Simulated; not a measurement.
# Si₃BH₇: one molecule under many settings, part 2 of 2

Gaussian basis; the settings change from run to run. Earlier steps stand in the parts before.

## 7. wPBEh/aug-pcseg-2

Options: atoms shaken by 0.08 Å, density fitting with def2-universal-jkfit, a grid of angular degree 23.

The input, in.yaml:

```yaml
crystal:
  periodic: [false, false, false]
  atoms:
    - {symbol: Si, position_ang: [-1.328010, 1.315832, -0.730084]}
    - {symbol: Si, position_ang: [-0.592927, -0.294799, 0.902617]}
    - {symbol: B, position_ang: [1.061594, -0.694831, 1.535173]}
    - {symbol: Si, position_ang: [1.625029, -0.861156, -0.422066]}
    - {symbol: H, position_ang: [-1.639182, 0.821093, -2.016190]}
    - {symbol: H, position_ang: [-2.426892, 2.085033, -0.078267]}
    - {symbol: H, position_ang: [-0.098168, 2.195532, -0.793420]}
    - {symbol: H, position_ang: [-1.726720, -1.087697, 1.228027]}
    - {symbol: H, position_ang: [1.252099, -1.481952, 2.474855]}
    - {symbol: H, position_ang: [1.428127, 0.262049, -1.216812]}
    - {symbol: H, position_ang: [2.271277, -2.119340, -1.056262]}
basis:
  gaussian: {orbitals: aug-pcseg-2, fitting: {mean_field: def2-universal-jkfit}, final_grid: {core_spheres: 8, valence_spheres: 7, degree: 23}}
hamiltonian: {xc: {name: wPBEh}}
output: {forces: true}
```

Started as:

```
dft run in.yaml --threads 2 --pin off --events-out ev --progress --plain --max-ram 4352MiB
```

What it wrote (excerpt; [...] marks lines left out):

```text
Functional definition: wPBEh
  name "wPBEh"
  cite "Heyd, Scuseria & Ernzerhof, J. Chem. Phys. 118, 8207 (2003) doi:10.1063/1.1564060"
  cite "Krukau, Vydrov, Izmaylov & Scuseria, J. Chem. Phys. 125, 224106 (2006) doi:10.1063/1.2404663"
  cite "Heyd & Scuseria, J. Chem. Phys. 120, 7274 (2004) doi:10.1063/1.1668634"
  cite "Ernzerhof & Perdew, J. Chem. Phys. 109, 3313 (1998) doi:10.1063/1.476928"
  cite "Perdew, Burke & Ernzerhof, Phys. Rev. Lett. 77, 3865 (1996) doi:10.1103/PhysRevLett.77.3865"
  parent pbe
[...]
585 factors; integrals over basis functions are off by at most 1.3e0 eV
585 factors; integrals over basis functions are off by at most 6.9e-6 eV
[...]
mean field -24411.95973723 eV, -897.1229733225 hartree, gradient 3.3e-5 eV, S^2 0.000000; 0 other end points of the search recorded, 0 dependent functions left out
[...]
Atom 1 at    -0.592927    -0.294799     0.902617 Å, force    -0.913230     1.218560    -1.939856 eV/Å
Atom 2 at     1.061594    -0.694831     1.535173 Å, force     2.279892    -1.339248    -0.408161 eV/Å
Atom 3 at     1.625029    -0.861156    -0.422066 Å, force    -0.118627    -1.957882     3.382187 eV/Å
Atom 4 at    -1.639182     0.821093    -2.016190 Å, force    -0.485744    -0.539187    -1.261041 eV/Å
Atom 5 at    -2.426892     2.085033    -0.078267 Å, force    -0.055449    -0.055717    -0.246205 eV/Å
Atom 6 at    -0.098168     2.195532    -0.793420 Å, force    -0.491682    -0.059278    -0.207533 eV/Å
Atom 7 at    -1.726720    -1.087697     1.228027 Å, force    -1.108578    -0.794549     0.574571 eV/Å
Atom 8 at     1.252099    -1.481952     2.474855 Å, force     0.026157     0.655539    -0.913622 eV/Å
Atom 9 at     1.428127     0.262049    -1.216812 Å, force    -0.173911     1.393285    -1.457619 eV/Å
Atom 10 at     2.271277    -2.119340    -1.056262 Å, force    -0.463530     0.933223     0.282062 eV/Å
Dipole moment:    -0.109303     0.022852    -0.257391 e Å
```

Run time: 8 s. Hardware: 2 threads of Arm Neoverse V2, shared host; peak memory 1.1 GiB.

Largest force 3.910 eV/Å, dipole 1.35 D.

## 8. CAM-B3LYP/ANO-RCC-VTZP

Options: atoms shaken by 0.15 Å, high accuracy.

The input, in.yaml:

```yaml
crystal:
  periodic: [false, false, false]
  atoms:
    - {symbol: Si, position_ang: [-1.214540, 1.302760, -0.710412]}
    - {symbol: Si, position_ang: [-0.517789, -0.392941, 0.664828]}
    - {symbol: B, position_ang: [1.192678, -0.806356, 1.502551]}
    - {symbol: Si, position_ang: [1.727821, -0.695286, -0.143172]}
    - {symbol: H, position_ang: [-1.583978, 0.696443, -1.983082]}
    - {symbol: H, position_ang: [-2.422239, 2.161441, 0.124745]}
    - {symbol: H, position_ang: [0.137144, 2.221596, -0.652893]}
    - {symbol: H, position_ang: [-1.712931, -1.087093, 1.251992]}
    - {symbol: H, position_ang: [1.415122, -1.625549, 2.384502]}
    - {symbol: H, position_ang: [1.526323, 0.348089, -1.116984]}
    - {symbol: H, position_ang: [2.263820, -2.092385, -0.766905]}
basis:
  gaussian: {orbitals: ANO-RCC-VTZP}
hamiltonian: {xc: {name: CAM-B3LYP}}
accuracy: high
output: {forces: true}
```

Launched as before.

What it wrote (excerpt; [...] marks lines left out):

```text
Functional definition: CAM-B3LYP
  name "CAM-B3LYP"
  cite "Yanai, Tew & Handy, Chem. Phys. Lett. 393, 51 (2004) doi:10.1016/j.cplett.2004.06.011"
  cite "Iikura, Tsuneda, Yanai & Hirao, J. Chem. Phys. 115, 3540 (2001) doi:10.1063/1.1383587"
  cite "Becke, Phys. Rev. A 38, 3098 (1988) doi:10.1103/PhysRevA.38.3098"
  cite "Lee, Yang & Parr, Phys. Rev. B 37, 785 (1988) doi:10.1103/PhysRevB.37.785"
  cite "Vosko, Wilk & Nusair, Can. J. Phys. 58, 1200 (1980) doi:10.1139/p80-159"
[...]
  # Exact exchange under (alpha + beta erf(omega r))/r, Becke's under what is left of 1/r.
[...]
4328 factors; integrals over basis functions are off by at most 3.2e-9 eV
925 factors; integrals over basis functions are off by at most 1.7e-9 eV
[...]
mean field -24470.26425173 eV, -899.2656247101 hartree, gradient 3.2e-8 eV, S^2 0.000000; 0 other end points of the search recorded, 0 dependent functions left out
[...]
Atom 1 at    -0.517789    -0.392941     0.664828 Å, force    -0.377665    -0.275743     1.882737 eV/Å
Atom 2 at     1.192678    -0.806356     1.502551 Å, force    -1.817118     0.068684     3.673353 eV/Å
Atom 3 at     1.727821    -0.695286    -0.143172 Å, force     2.257506    -3.015064    -3.936128 eV/Å
Atom 4 at    -1.583978     0.696443    -1.983082 Å, force    -0.200526     0.324571    -0.441627 eV/Å
Atom 5 at    -2.422239     2.161441     0.124745 Å, force     1.651424    -1.310922    -1.521142 eV/Å
Atom 6 at     0.137144     2.221596    -0.652893 Å, force    -1.890066    -0.900452    -0.584435 eV/Å
Atom 7 at    -1.712931    -1.087093     1.251992 Å, force     0.300958    -0.205102    -0.361646 eV/Å
Atom 8 at     1.415122    -1.625549     2.384502 Å, force    -0.330617     0.662026    -0.742543 eV/Å
Atom 9 at     1.526323     0.348089    -1.116984 Å, force     0.079897     0.423076    -0.410558 eV/Å
Atom 10 at     2.263820    -2.092385    -0.766905 Å, force    -0.212878     1.814067     0.266539 eV/Å
Dipole moment:    -0.070950     0.144517    -0.305378 e Å
```

Wall time 7.6 min (2 threads of Arm Neoverse V2, shared host); peak memory 2.4 GiB.

Largest force 5.448 eV/Å, dipole 1.66 D.

## 9. B97/def2-TZVPD

Set apart from the defaults: finite nuclei, high accuracy.

The input, in.yaml:

```yaml
crystal:
  periodic: [false, false, false]
  atoms:
    - {symbol: Si, position_ang: [-1.211070, 1.331049, -0.649155]}
    - {symbol: Si, position_ang: [-0.630712, -0.365948, 0.842228]}
    - {symbol: B, position_ang: [1.086050, -0.774735, 1.526923]}
    - {symbol: Si, position_ang: [1.637544, -0.867012, -0.273369]}
    - {symbol: H, position_ang: [-1.684273, 0.776547, -1.945250]}
    - {symbol: H, position_ang: [-2.326963, 2.111180, -0.045291]}
    - {symbol: H, position_ang: [-0.060352, 2.237955, -0.884901]}
    - {symbol: H, position_ang: [-1.838716, -1.137303, 1.257439]}
    - {symbol: H, position_ang: [1.325027, -1.573073, 2.376126]}
    - {symbol: H, position_ang: [1.429341, 0.214284, -1.267525]}
    - {symbol: H, position_ang: [2.339424, -2.009945, -0.916625]}
basis:
  gaussian: {orbitals: def2-TZVPD, nuclear_model: gaussian}
hamiltonian: {xc: {name: B97}}
accuracy: high
```

Launched as before.

What it wrote (excerpt; [...] marks lines left out):

```text
Functional definition: B97
  name "B97"
  cite "Becke, J. Chem. Phys. 107, 8554 (1997) doi:10.1063/1.475007"
[...]
      + integral(e_c_pw_opposite_spin*poly(b97_u_opposite, cos0, cos1, cos2))
3873 factors; integrals over basis functions are off by at most 3.9e-9 eV
[...]
mean field -24418.61453426 eV, -897.3675326025 hartree, gradient 5.1e-8 eV, S^2 0.000000; 0 other end points of the search recorded, 0 dependent functions left out
reference -24418.61453759 eV, -897.3675327249 hartree; 27, 27 occupied and 202, 202 virtual orbitals, 3873 factors
Total energy: -24418.61453759 eV, -897.3675327249 hartree
```

It took 52 s on 2 threads of Arm Neoverse V2, shared host; peak memory 1.8 GiB.

## 10. wB97/def2-TZVP

Options: a grid of angular degree 23.

in.yaml: that of step 9 with these lines changed.

```diff
@@ -15,4 +15,4 @@
 basis:
-  gaussian: {orbitals: def2-TZVPD, nuclear_model: gaussian}
-hamiltonian: {xc: {name: B97}}
-accuracy: high
+  gaussian: {orbitals: def2-TZVP, final_grid: {core_spheres: 8, valence_spheres: 7, degree: 23}}
+hamiltonian: {xc: {name: wB97}}
+output: {forces: true}
```

The command is unchanged.

What it wrote (excerpt; [...] marks lines left out):

```text
Functional definition: wB97
  name "wB97"
  cite "Chai & Head-Gordon, J. Chem. Phys. 128, 084106 (2008) doi:10.1063/1.2834918"
  cite "Becke, J. Chem. Phys. 107, 8554 (1997) doi:10.1063/1.475007"
[...]
  # The coefficients of nought are those of the uniform gas.
[...]
      + integral(e_c_pw_opposite_spin*poly(b97_u_opposite, 1, cos1, cos2, cos3, cos4))
1233 factors; their error is unknown
509 factors; integrals over basis functions are off by at most 1.8e-5 eV
[...]
mean field -24420.82443726 eV, -897.4487450400 hartree, gradient 5.3e-5 eV, S^2 0.000000; 0 other end points of the search recorded, 0 dependent functions left out
[...]
reference -24420.82442311 eV, -897.4487445201 hartree; 27, 27 occupied and 157, 157 virtual orbitals, 1233 factors
Total energy: -24420.82442311 eV, -897.4487445201 hartree
Atom 0 at    -1.211070     1.331049    -0.649155 Å, force    -0.048824     0.089241     0.005769 eV/Å
Atom 1 at    -0.630712    -0.365948     0.842228 Å, force     0.125883    -0.151251    -0.089134 eV/Å
Atom 2 at     1.086050    -0.774735     1.526923 Å, force    -0.014488     0.122677    -0.057234 eV/Å
Atom 3 at     1.637544    -0.867012    -0.273369 Å, force    -0.195391    -0.031112    -0.004896 eV/Å
Atom 4 at    -1.684273     0.776547    -1.945250 Å, force     0.034477     0.009759     0.072796 eV/Å
Atom 5 at    -2.326963     2.111180    -0.045291 Å, force     0.055667    -0.038425    -0.035045 eV/Å
Atom 6 at    -0.060352     2.237955    -0.884901 Å, force    -0.050448    -0.050124     0.008872 eV/Å
Atom 7 at    -1.838716    -1.137303     1.257439 Å, force     0.091087     0.057749    -0.026509 eV/Å
Atom 8 at     1.325027    -1.573073     2.376126 Å, force    -0.005503    -0.039142     0.003232 eV/Å
Atom 9 at     1.429341     0.214284    -1.267525 Å, force     0.053690    -0.056146     0.062047 eV/Å
Atom 10 at     2.339424    -2.009945    -0.916625 Å, force    -0.046148     0.086773     0.060100 eV/Å
Dipole moment:    -0.041767     0.025384    -0.176689 e Å
```

Run time: 3.2 s. Hardware: 2 threads of Arm Neoverse V2, shared host; peak memory 0.31 GiB.

Largest force 0.216 eV/Å, dipole 0.88 D.

## 11. The runs in one table

```tsv
level	charge	multiplicity	geometry	functions	energy (eV)	time
r2SCAN/cc-pVDZ	1	2	shaken	103	-24400.296	12 s
SVWN5/6-31G	0	1	relaxed	62	-24358.304	0.55 s
B97M-V/def2-TZVP	0	1	relaxed	184	-24416.331	80 s
B2PLYP/x2c-TZVPPall	0	1	relaxed	255	-24460.692	22 s
wPBEh/def2-mTZVPP	0	1	relaxed	135	-24411.830	3.4 s
wPBEh/aug-pcseg-2	0	1	shaken	357	-24411.960	8 s
CAM-B3LYP/ANO-RCC-VTZP	0	1	shaken	230	-24470.264	7.6 min
B97/def2-TZVPD	0	1	relaxed	229	-24418.615	52 s
wB97/def2-TZVP	0	1	relaxed	184	-24420.824	3.2 s
```

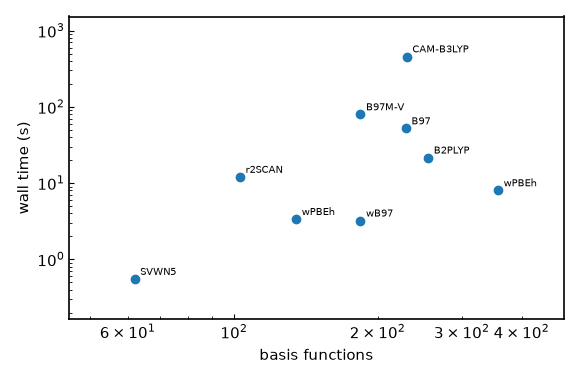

Wall time against the number of basis functions (shared host).

## 12. Results

This closing draws on all 2 parts.

| quantity | value |
| --- | --- |
| runs | 9 |
| quickest | SVWN5/6-31G, 0.55 s |
| slowest | CAM-B3LYP/ANO-RCC-VTZP, 7.6 min |
| spread of total energies, same state and geometry | 102.4 eV |
| dipole, same state and geometry | 0.60 to 0.95 D |

In words: CAM-B3LYP/ANO-RCC-VTZP took 831 times as long as SVWN5/6-31G. The jobs differ in tasks and options as well as level. Total energies at one charge and spin differ by 102 eV between levels, so only differences within one level mean anything. Some of these runs are scalar-relativistic and others not, which shifts the totals of all-electron atoms past neon by eV; core potentials, where a basis has them, take the core out of the total altogether. At the PBE0-D4/def2-TZVP geometry and in the same state, runs without warnings or point charges leave forces up to 0.33 eV/Å (B2PLYP/x2c-TZVPPall), against 5.4 eV/Å where the atoms were moved. At that geometry and state the dipole changes by 57 % between the lowest and highest value.
